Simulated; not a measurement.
# AlN: 7 runs along one coordinate

System: AlN (4 atoms in the cell).
Method: DFT PBE, scalar-relativistic, plane waves, PAW, no spin polarisation.

The 7 runs differ only in the geometry, by an even scaling of the cell at fixed fractional positions. The structure derives from a Materials Project entry.

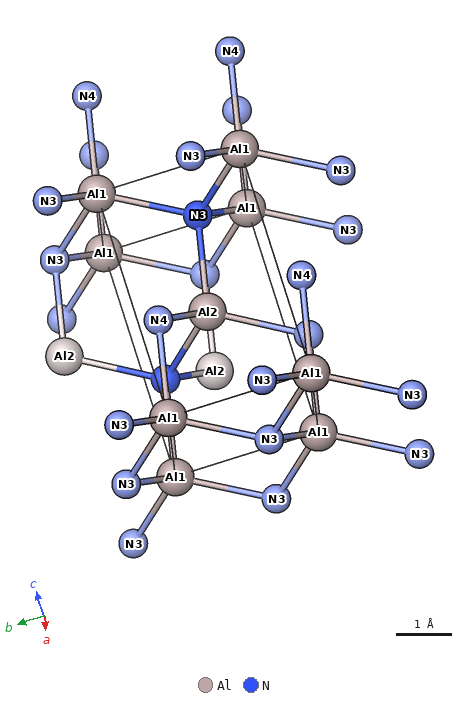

Figure 1. The structure of run 4 (ball-and-stick view of the cell of the calculation, seen at an oblique angle; neighbours outside the cell are drawn fainter; atoms are numbered from 1 in the order of the input).

**Input of run 4**
```yaml
crystal:
  lattice:
    - [0.0, -2.2015682416, -2.2015682416]
    - [-2.2015682416, 0.0, -2.2015682416]
    - [2.2015682416, 2.2015682416, -4.4031364832]
  atoms:
    - { symbol: Al, position: [0.0009047453, 0.0009047453, -0.0027142358] }
    - { symbol: Al, position: [0.4990952547, 0.4990952547, 0.5027142358] }
    - { symbol: "N", position: [0.3749709813, 0.3749709813, 0.8750870561] }
    - { symbol: "N", position: [0.8750290187, 0.8750290187, 0.3749129439] }
basis:
  ecutwfc: 520.0
kpoints:
  mp_grid: { grid: [6, 6, 6] }
hamiltonian:
  xc: pbe
scf:
  occupations: { method: gaussian, width: 0.05 }
output:
  forces: true
  stress: true
  eigenvalues: true
```

Command:
```bash
dft run input.yaml --threads 1 --pin off --max-ram 2048MiB --backend cpu --events-out ev --progress --plain --runs-dir out
```

Run 2 differs from it as follows:
```diff
-    - [0.0, -2.2015682416, -2.2015682416]
-    - [-2.2015682416, 0.0, -2.2015682416]
-    - [2.2015682416, 2.2015682416, -4.4031364832]
+    - [0.0, -2.164802052, -2.164802052]
+    - [-2.164802052, 0.0, -2.164802052]
+    - [2.164802052, 2.164802052, -4.3296041039]
```

**Results, with one run withheld**

| run | volume per atom (Å³) | free energy per atom, from the lowest run given (meV) | pressure (GPa) | gap on the mesh (eV) |
| --- | --- | --- | --- | --- |
| 1 | 9.890 | 39.02 | 17.01 | 3.32 |
| 2 | 10.145 | ? | ? | ? |
| 3 | 10.407 | 4.13 | 5.09 | 3.30 |
| 4 | 10.671 | 0.00 | 0.03 | 3.28 |
| 5 | 10.939 | 3.84 | −4.53 | 3.27 |
| 6 | 11.214 | 15.27 | −8.67 | 3.25 |
| 7 | 11.491 | 33.48 | −12.32 | 3.24 |

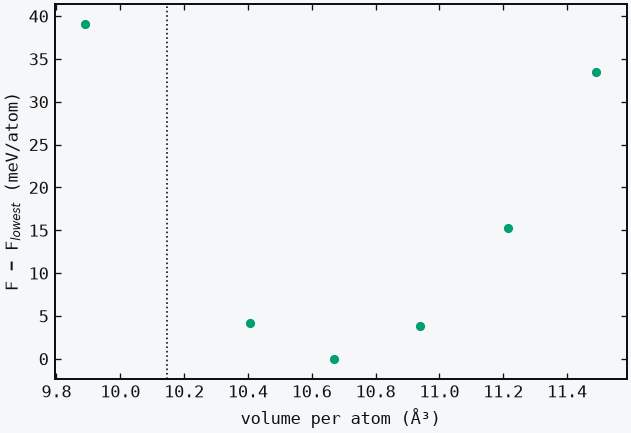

Figure 2. Free energy per atom of the runs given; the dotted line marks run 2.

Fit the runs given and predict run 2.

A cubic polynomial in V^(−2/3) (the Birch–Murnaghan form), fitted to the 6 runs given, misses them by at most 0.01 meV per atom. With x = V^(−2/3) − 0.20534 Å⁻², it reads F = 0.31068 − 651.32 x + 3.3961e+05 x² − 90467 x³ (meV per atom). At run 2 it gives 17.01 meV per atom, and the run itself gives 17.02. The slope of the fit gives a pressure −dF/dV of 10.77 GPa there, and the run prints 10.78 GPa. The fit has its minimum at 10.672 Å³ per atom, where V d²F/dV² gives 193 GPa. Cell shape and fractional positions are held, so this is the stiffness under even scaling; the relaxed bulk modulus wasn't computed. The gap on the mesh goes, without turning, from 3.32 eV in run 1 to 3.24 eV in run 7; run 2 has 3.31 eV. These are gaps of this functional on this mesh, which can miss the band edges; they aren't the measured gap.

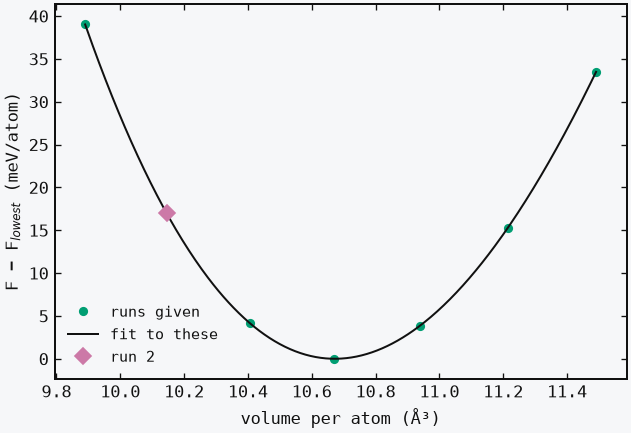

Figure 3. The fit and the withheld run.

**Output, shortened to warnings, some set-up lines, iterations and results (run 2)**
```
Basis set: ecut = 520 eV, 1105 PW (Γ), exchange–correlation on 48×48×80 points (8 copies of the dense FFT grid, shifted against one another)
Symmetry: 6 space group operations
k-points: 32 of 216 (time reversal used)
Initial density: superposition of atomic densities (neutral atoms: chi_scale 0, normalization atom), corrected by the library's trained network
[...]
SCF iter   1: F=—  HF=-1848.355327 eV  |F-HF|=—  |Δ(HF+E_count)|=         —  Δρ=1.02e-3  dr2=8.95e-5  ethr=1.77e-3  ⟨swp⟩=5.7  Hψ=2530  notcnv=0
SCF iter   2: F=—  HF=-1848.355656 eV  |F-HF|=—  |Δ(HF+E_count)|=   3.29e-4  Δρ=4.50e-4  dr2=1.63e-5  ethr=5.59e-7  ⟨swp⟩=2.3  Hψ=892  notcnv=0
SCF iter   3: F=—  HF=-1848.355706 eV  |F-HF|=—  |Δ(HF+E_count)|=   4.98e-5  Δρ=8.92e-5  dr2=1.12e-6  ethr=1.02e-7  ⟨swp⟩=2.7  Hψ=671  notcnv=0
SCF iter   4: F=-1848.355707 eV  HF=-1848.355707 eV  |F-HF|=3.06e-8  |Δ(HF+E_count)|=   1.59e-6  Δρ=1.15e-5  dr2=7.56e-8  ethr=7.01e-9  ⟨swp⟩=2.0  Hψ=576  notcnv=0
SCF iter   5: F=-1848.355707 eV  HF=-1848.355707 eV  |F-HF|=7.35e-9  |Δ(HF+E_count)|=   1.21e-9  Δρ=4.98e-6  dr2=2.95e-9  ethr=4.73e-10  ⟨swp⟩=2.0  Hψ=548  notcnv=0
SCF iter   6: F=-1848.355707 eV  HF=-1848.355707 eV  |F-HF|=2.21e-10  |Δ(HF+E_count)|=   7.98e-9  Δρ=9.20e-7  dr2=1.53e-10  ethr=1.84e-11  ⟨swp⟩=1.3  Hψ=1192  notcnv=0
SCF 1 converged in 6 iterations: F = -1848.355707 eV  dr2 = 1.53e-10
SCF converged after 6 iterations
Free energy (F): -1848.355707 eV
Harris-Foulkes:  -1848.355707 eV  (|F-HF|=2.21e-10)
Internal energy: -1848.355707 eV  (E = F + TS)
E sigma→0 (E₀):  -1848.355707 eV
Fermi energy:    8.934403 eV
--- Per-component energies (eV) ---
  E_band       = 34.498701
  E_kinetic    = 321.226953
  E_local      = -440.773076  (includes V_loc(G=0)·N_el)
  E_nonlocal   = 111.769604
  E_hartree    = 153.050585
  E_xc         = -204.341506
  E_vxc        = -216.779381  (∫ρ·V_xc dr)
  E_paw        = -1190.842177  (= ΣΔE_a)
  E_vpaw       = -47.046411  (= ΣTr[D̂ρ^β])
  E_aug_tail   = 0.000020  (compensation charges beyond the density's cutoff)
  E_ewald      = -598.446111
  E_smearing   = -0.000000  (= −TS)
  E_closure    = 0.000000  (closes the sum)
  Σ components = -1848.355707   (vs F -1848.355707, Δ=0.00e0)
--- Forces (eV/Å), atoms counted from 1 ---
  atom   1  Al     0.26803685     0.26803685    -0.26803685
  atom   2  Al    -0.27870346    -0.27870346     0.27870346
  atom   3  N      0.01168257     0.01168257    -0.01168257
  atom   4  N     -0.00101974    -0.00101974     0.00101974
  max |Σ_I F_I| component: 3.78e-6 eV/Å
--- Stress (GPa, compression-positive) ---
       10.783377       0.000857      -0.000857
        0.000857      10.783377      -0.000857
       -0.000857      -0.000857      10.783377
  P = ⅓ Tr σ = 10.7834 GPa (107.834 kbar)
```

Run times: 7 timed runs behind this (PBE single point; inputs of 4 atoms) took 2.2 to 2.7 s of wall time each (median 2.3 s), on one thread of Arm Neoverse V1. The hosts were shared, so the times are rough. The program was a development build.
